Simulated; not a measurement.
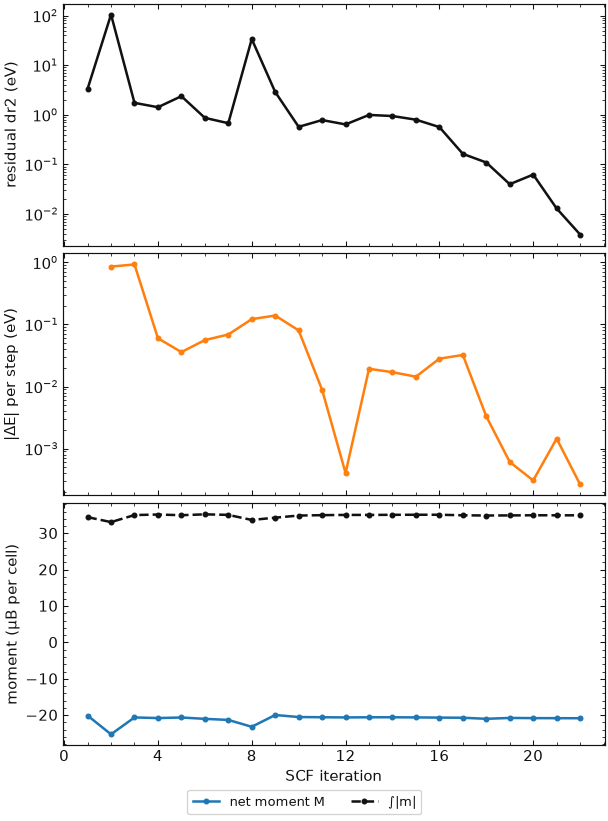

The plot shows the SCF iterations of a calculation: density residual dr2, step-to-step change of the Harris–Foulkes energy, magnetic moments. The run starts from the density of an earlier run. dr2 is the charge part; the magnetisation has a residual of its own.

Program: an electronic-structure code.

```
crystal:
  lattice:
    - [1.0e-10, -7.2408410604, 0.0]
    - [-6.2707523031, 3.6204205302, 0.0]
    - [0.0, 0.0, -8.4216830723]
  atoms:
    - { symbol: Eu, position: [0.663702287, 0.3286842559, 0.5017260716], spin: -6.0 }
    - { symbol: Eu, position: [0.6624457306, 0.3295223622, -0.0014037836], spin: -6.0 }
    - { symbol: Eu, position: [0.3290019836, 0.6636382644, 0.4999971474], spin: -6.0 }
    - { symbol: Lu, position: [0.3348350424, 0.6645231199, -9.38682e-05] }
    - { symbol: Eu, position: [-0.0080886835, -0.0048651622, 0.4990668317], spin: 6.0 }
    - { symbol: Eu, position: [-0.0037389039, -0.0029741423, 0.0009099888], spin: -6.0 }
    - { symbol: Ge, position: [0.3360426919, 0.9937397708, 0.251951194] }
    - { symbol: Ge, position: [0.3328138932, 1.0003768883, 0.7504371639] }
    - { symbol: Ge, position: [0.9986750568, 0.3372343607, 0.2520396399] }
    - { symbol: Ge, position: [0.9996196183, 0.3319507094, 0.7470543326] }
    - { symbol: Ge, position: [0.6626324829, 0.6625023053, 0.2473957043] }
    - { symbol: Ge, position: [0.6631960769, 0.6696599068, 0.7517999884] }
    - { symbol: Zn, position: [0.3404593098, 0.3306423165, 0.2507524973] }
    - { symbol: Zn, position: [0.3323803531, 0.331664502, 0.748083097] }
    - { symbol: Zn, position: [0.0023060144, 0.669218546, 0.2490249985] }
    - { symbol: Zn, position: [-0.0013604117, 0.6641054715, 0.7490635075] }
    - { symbol: Zn, position: [0.6649663023, -0.0014001285, 0.2506514108] }
    - { symbol: Zn, position: [0.6628476108, 0.0020269315, 0.7491664922] }
basis:
  ecutwfc: 420
kpoints:
  mp_grid: { grid: [6, 6, 4] }
hamiltonian:
  xc: pbesol
scf:
  occupations: { method: gaussian, width: 0.05 }
  lower_state_search: "off"
output:
  forces: true
  stress: true
  eigenvalues: true
  populations: true
  write_density: true
  write_potential: true
  elf: true
  volumetric_format: npy
magnetization:
  spin_polarized: true
relax:
  adjacent_minimum: "off"
  f_tol: 0.03
  max_steps: 45
  cell: { stress_tol: 0.2 }
checkpoint:
  read: start.run
  write: ck
  compress: false
  write_wavefunctions: false
  write_every: 100000
```

Command:
```bash
dft run input.yaml --threads 8 --pin off --max-ram 14336MiB --backend cpu --events-out ev --progress --plain --runs-dir out
```

### How did this run end?

It was still iterating, at step 22, when the time limit ended it. The residual first shoots up to about 100 at step 2. It is still falling at the last step (down to 4 × 10⁻³). From the first spectrum the program read the system as a metal and chose the Kerker preconditioner.

### What happens to the magnetisation?

The net moment goes from −20.1 to −20.9 μB per cell, with excursions between −25.3 and −20.0 on the way, though in an unconverged run this needn't be final.

Cost: the PBEsol cell relaxation behind this (18 atoms in its input) was stopped at its time limit after 4.5 min of wall time on 8 threads of Arm Neoverse V2, with a peak memory of 7.4 GiB. The host was shared, and the program was a development build.
